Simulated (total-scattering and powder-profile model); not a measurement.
# Peak widths in the powder pattern of CaSi₂: size and strain

CaSi₂ (space group P6/mmm, No. 191), a = 4.103 Å and c = 4.211 Å (computed by DFT). The lines were simulated for Cu Kα₁ radiation with everything equal but the crystallites: large ones, ones of 30 nm and 20 nm, and ones with a microstrain of 0.4 %. The left panel shows the shape that the simulation gives one line, without its neighbours; the right one shows the widths of all lines.

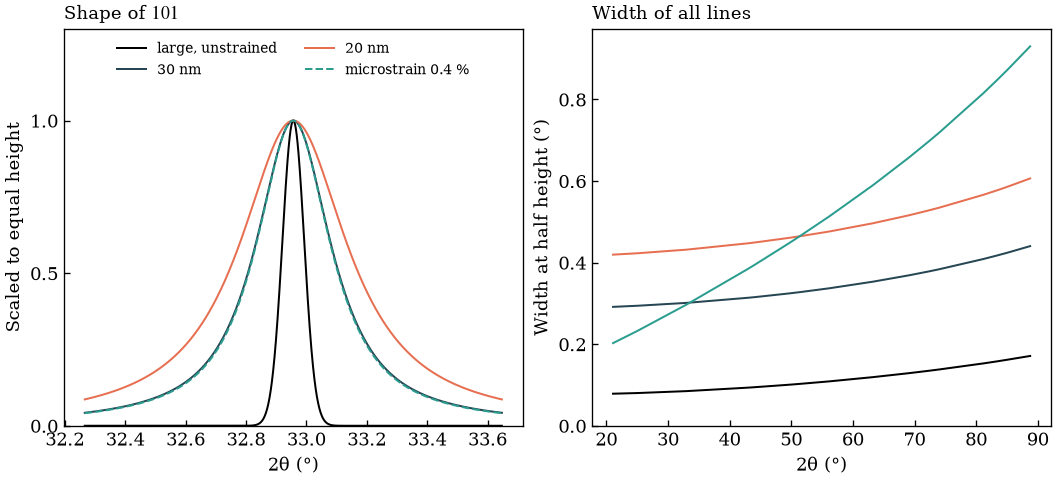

(101) at 33.0° is 0.085° wide for large, unstrained crystallites, which is the instrument's share, and 0.432° for crystallites of 20 nm. Scherrer's formula D = 0.9λ/(β cos θ), with the difference of 0.347° as β, gives 24 nm against the 20 nm put in; the two widths don't simply add, since the instrument's part is Gaussian and that of the size Lorentzian. Microstrain, a spread of the lattice constants, broadens lines by 4ε tan θ and so acts most at high angles (0.203° to 0.930° wide over this range at 0.4 %), while the size broadens them by 1/cos θ, nearly evenly at low angles. That difference tells the two apart. Whether CaSi₂ takes this structure at room conditions isn't tested here.
